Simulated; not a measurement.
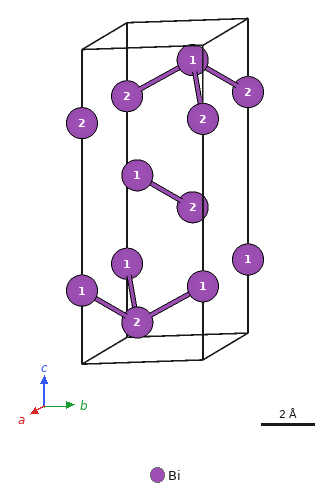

Fig. 1: The structure (ball-and-stick view of the cell 3 times as large as that of the calculation, set on its symmetry axes, seen slightly off an axis; atoms are numbered from 1 in the order of the input). An atom can appear more than once, as a periodic image.

## Single-point calculation of Bi

- system: Bi (R-3m, 2 atoms in the cell)
- method: DFT PBEsol, scalar-relativistic, plane waves, PAW, no spin polarisation

The structure derives from an entry of the Crystallography Open Database. It belongs to a series of runs on one base structure; here: strain +0.015 along x and y, +0.030 along z, atoms carried along. Figures and captions count atoms from 1; the log counts them from 0 in places.

**Log**
```
Engine: dft, aarch64-unknown-linux-gnu
Pseudopotentials: kind: paw
Pseudopotential: Bi, paw, valence charge 15, recommended cutoff 420 eV (normal), Bi.paw
Functional definition: PBEsol
  exchange = pbesol_x
  correlation = pbesol_c
Crystal: 2 atoms, lattice volume = 75.092 Å³
Basis set: ecut = 420 eV, 1465 PW (Γ), exchange–correlation on 72×72×72 points (8 copies of the dense FFT grid, shifted against one another)
Bands: 19, of which v1, the nominal top of the filled ones, is band 15 counted from 1 (14 counted from 0)
Symmetry: 12 space group operations
Space group: R-3m (ITA 166), of the structure as read, at distance tolerance 4.2e-5 Å
k-points: 189 of 1728
Non-local potential: Bi, projectors of the file, l = 0: 2, l = 1: 2, l = 2: 2, l = 3: 2
PAW form: soft (Blöchl's): semilocal exchange-correlation on the pseudo side does not see the compensation charge
PAW frozen core: Bi, regenerated for the run's functional, and the local potential with it (the file was generated under x = pbe(κ = 0.804, μ = 0.2195149727645171), c = pbe(β = 0.06672455060314922))
PAW one-centre angular grid: Bi, 590 points (default); XC on 64 Gauss nodes
Initial density: superposition of atomic densities (neutral atoms: chi_scale 0, normalization atom), corrected by the library's trained network
Initial wavefunctions: pseudopotential atomic-orbital guess
Functional: x = pbesol(κ = 0.804, μ = 0.12345679012345678), c = pbesol(β = 0.046)
SCF iter   1: F=—  HF=-24483.948496 eV  |F-HF|=—  |Δ(HF+E_count)|=         —  Δρ=1.65e-3  dr2=2.55e-3  ethr=1.77e-3  ⟨swp⟩=5.8  Hψ=17000  notcnv=0
preconditioner: auto → Kerker (q_TF=auto, 2.341 Å⁻¹)  [metal: Δε(μ)=0.037 eV  Ē_g=20.029 eV  σ=0.150 eV  W_gap=0.14  n_scr=14 (ndim 8)  ℏωp=23.5 eV  f_vac=0.008  D(μ)=0.23/eV (n_scr^D=0)]
SCF iter   2: F=—  HF=-24483.947303 eV  |F-HF|=—  |Δ(HF+E_count)|=   1.19e-3  Δρ=1.03e-3  dr2=1.09e-3  ethr=8.49e-6  ⟨swp⟩=2.7  Hψ=7998  notcnv=0
SCF iter   3: F=—  HF=-24483.947140 eV  |F-HF|=—  |Δ(HF+E_count)|=   1.62e-4  Δρ=3.78e-4  dr2=1.01e-4  ethr=3.63e-6  ⟨swp⟩=2.0  Hψ=6429  notcnv=0
SCF iter   4: F=—  HF=-24483.947122 eV  |F-HF|=—  |Δ(HF+E_count)|=   1.79e-5  Δρ=1.49e-4  dr2=3.70e-5  ethr=3.36e-7  ⟨swp⟩=2.0  Hψ=6429  notcnv=0
SCF iter   5: F=—  HF=-24483.947118 eV  |F-HF|=—  |Δ(HF+E_count)|=   4.18e-6  Δρ=8.39e-5  dr2=9.26e-6  ethr=1.23e-7  ⟨swp⟩=1.0  Hψ=3591  notcnv=0
SCF iter   6: F=—  HF=-24483.947118 eV  |F-HF|=—  |Δ(HF+E_count)|=   2.67e-7  Δρ=2.79e-5  dr2=7.50e-7  ethr=3.09e-8  ⟨swp⟩=2.7  Hψ=5698  notcnv=0
SCF iter   7: F=-24483.947118 eV  HF=-24483.947118 eV  |F-HF|=1.68e-8  |Δ(HF+E_count)|=   1.14e-7  Δρ=5.22e-6  dr2=2.63e-8  ethr=3.33e-10  ⟨swp⟩=7.7  Hψ=26354  notcnv=0
SCF 1 converged in 7 iterations: F = -24483.947118 eV  dr2 = 2.63e-8
  greatest PAW one-centre occupation: 0.987 electrons in one spin orbital (limit 2), on the Bi atom at site 1 (counted from 0), in its partial waves of l = 2
```

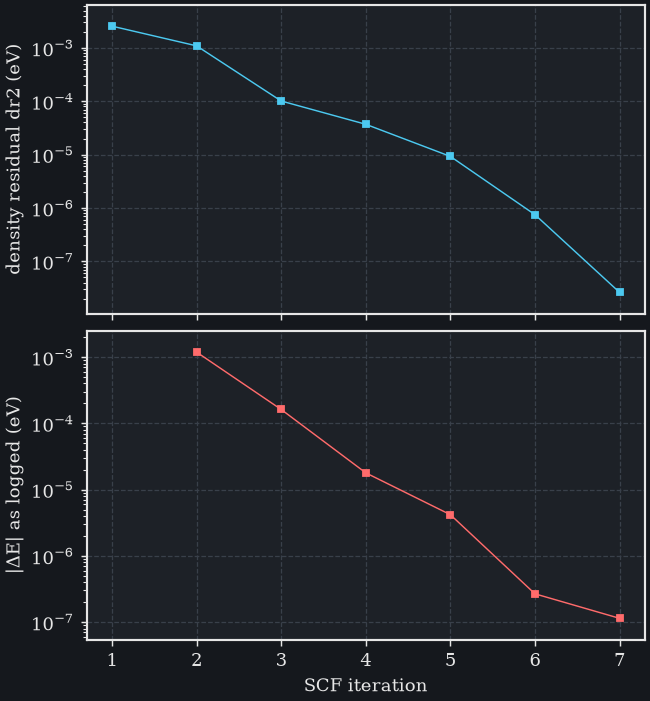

Fig. 2: Convergence of the self-consistent field: density residual dr2 and size of the energy change against the SCF iteration. The residual falls at every step.

```
SCF converged after 7 iterations
Free energy (F): -24483.947118 eV
Harris-Foulkes:  -24483.947118 eV  (|F-HF|=1.68e-8)
Internal energy: -24483.944550 eV  (E = F + TS)
E sigma→0 (E₀):  -24483.945834 eV
Entropy (-TS):   -0.002568 eV (-1.284 meV/atom)
Fermi energy:    8.620380 eV
--- Per-component energies (eV) ---
  E_band       = -246.683876
  E_kinetic    = 603.633787
  E_local      = -3212.656769  (includes V_loc(G=0)·N_el)
  E_nonlocal   = 1122.958666
  E_hartree    = 1050.375402
  E_xc         = -299.151321
  E_vxc        = -286.508905  (∫ρ·V_xc dr)
  E_paw        = -21019.275859  (= ΣΔE_a)
  E_vpaw       = -574.868511  (= ΣTr[D̂ρ^β])
  E_aug_tail   = -0.000932  (compensation charges beyond the density's cutoff)
  E_ewald      = -2730.007028
  E_core_change = 0.179504  (= ΣΔE_core)
  E_smearing   = -0.002568  (= −TS)
  E_closure    = -0.000000  (closes the sum)
  Σ components = -24483.947118   (vs F -24483.947118, Δ=0.00e0)
--- Forces (eV/Å), atoms counted from 1 ---
  atom   1  Bi     0.00000000    -0.00000000    -0.15895455
  atom   2  Bi    -0.00000000     0.00000000     0.15895455
  max |Σ_I F_I| component: 5.55e-17 eV/Å
--- Stress (GPa, compression-positive) ---
       -3.005061       0.000000      -0.000000
        0.000000      -3.005061       0.000000
       -0.000000       0.000000      -2.837545
  P = ⅓ Tr σ = -2.9492 GPa (-29.492 kbar)
--- Band table (eV; the first three rows and the last of 189) ---
  k-point 0: bands = ["-14.1447", "-14.1447", "-14.0175", "-14.0175", "-14.0050", "-13.8662", "-13.8576", "-13.8576", "-13.7535", "-13.7535", "-4.0722", "0.9165", "7.1845", "7.5554", "7.5554", "11.0219", "11.4376", "11.4376", "14.1797"]
  k-point 1: bands = ["-14.1407", "-14.1393", "-14.0157", "-14.0143", "-14.0023", "-13.8687", "-13.8602", "-13.8593", "-13.7594", "-13.7577", "-4.0119", "0.7911", "7.2199", "7.5302", "7.5469", "10.9269", "11.1107", "11.2914", "13.9353"]
  k-point 2: bands = ["-14.1290", "-14.1234", "-14.0110", "-14.0051", "-13.9940", "-13.8768", "-13.8680", "-13.8636", "-13.7766", "-13.7698", "-3.8327", "0.4396", "7.2826", "7.5112", "7.5283", "10.3333", "10.7537", "10.9202", "13.6667"]
  k-point 188: bands = ["-14.0732", "-14.0732", "-13.9908", "-13.9908", "-13.9749", "-13.8937", "-13.8792", "-13.8792", "-13.8316", "-13.8316", "-2.9963", "-1.1536", "7.7234", "8.1140", "8.1140", "9.3053", "9.3848", "9.3848", "15.3710"]
```

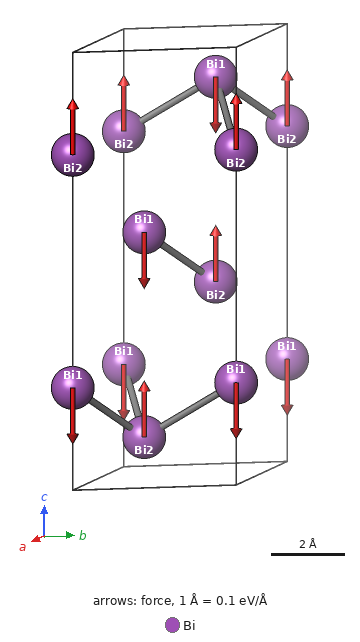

Fig. 3: Forces on the atoms as red arrows (ball-and-stick view of the cell 3 times as large as that of the calculation, set on its symmetry axes, seen slightly off an axis; atoms are numbered from 1 in the order of the input). The largest act on Bi1, Bi2 (0.16 eV/Å). The geometry is not a stationary point of this energy.

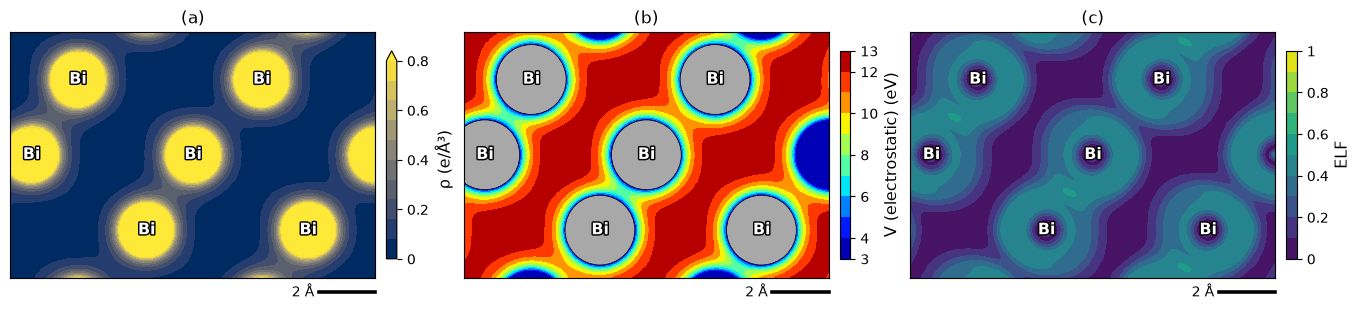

Fig. 4: (a) valence charge density (pseudo); (b) electrostatic potential energy of an electron; (c) ELF on the (110) plane of the conventional cell. Grey discs, where drawn, cover atomic cores. The section cuts through Bi sites. Bi–Bi (3.13 Å): the density is about 0.26 e/Å³ at the midpoint; the ELF is about 0.50 at the midpoint (metallic bonding. Away from the nuclei the density in this plane falls to 0.02 e/Å³ at its lowest. The strong features right at Bi lie inside the PAW spheres (semicore, d or f shells) and say nothing about bonding. Outside the cores the potential energy rises away from the atoms and is highest about 2.8 Å from the nearest atoms; outside the discs it spans about 9 eV, and its zero is arbitrary. In a PAW calculation such maps are meaningful between the atoms, not at the nuclei.

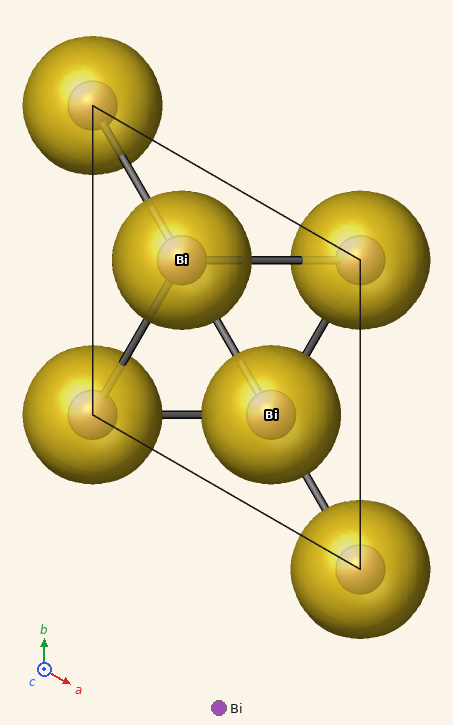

Fig. 5: Isosurface of the valence charge density (pseudo) at 0.6 e/Å³ (yellow), seen along the c axis. Sticks mark near contacts. The outline is the cell set on symmetry axes. At this value the density breaks into separate islands; it holds about 70 % of the electrons treated as valence (semicore included). It is pinched off along the Bi–Bi (3.13 Å) contacts. On the grid the lowest density along these lines, outside the cores, is 0.26 e/Å³ (Bi–Bi, 3.13 Å).

This output came from the following input.

**Input**
```yaml
crystal:
  lattice:
    - [2.3070946736, 1.3320017308, 4.07262]
    - [-2.3070946736, 1.3320017308, 4.07262]
    - [0.0, -2.6640034616, 4.07262]
  atoms:
    - { symbol: Bi, position: [0.23389, 0.23389, 0.23389] }
    - { symbol: Bi, position: [0.76611, 0.76611, 0.76611] }
basis:
  ecutwfc: 420
kpoints:
  mp_grid: { grid: [12, 12, 12] }
hamiltonian:
  xc: pbesol
scf:
  occupations: { method: gaussian, width: 0.15 }
output:
  forces: true
  stress: true
  eigenvalues: true
  write_density: true
  write_potential: true
  elf: true
  volumetric_format: npy
```

Launched with:
```bash
dft run input.yaml --threads 1 --pin off --max-ram 2560MiB --backend cpu --events-out ev --progress --plain --runs-dir out
```

**Results in brief**

```tsv
quantity	value
outcome	converged
space group (tolerance 0.01 Å)	R-3m (166)
electrons treated	30
free energy	−24483.9471 eV
Fermi energy	8.620 eV
gap on the k-point mesh	none (metallic)
pressure	−2.95 GPa
largest force (length of the vector)	0.159 eV/Å
hardware	1 thread of Arm Neoverse V1, 24 GiB of memory available, shared host
wall time	20 s
peak memory	0.47 GiB
```

Spin–orbit coupling is left out, which matters for Bi.
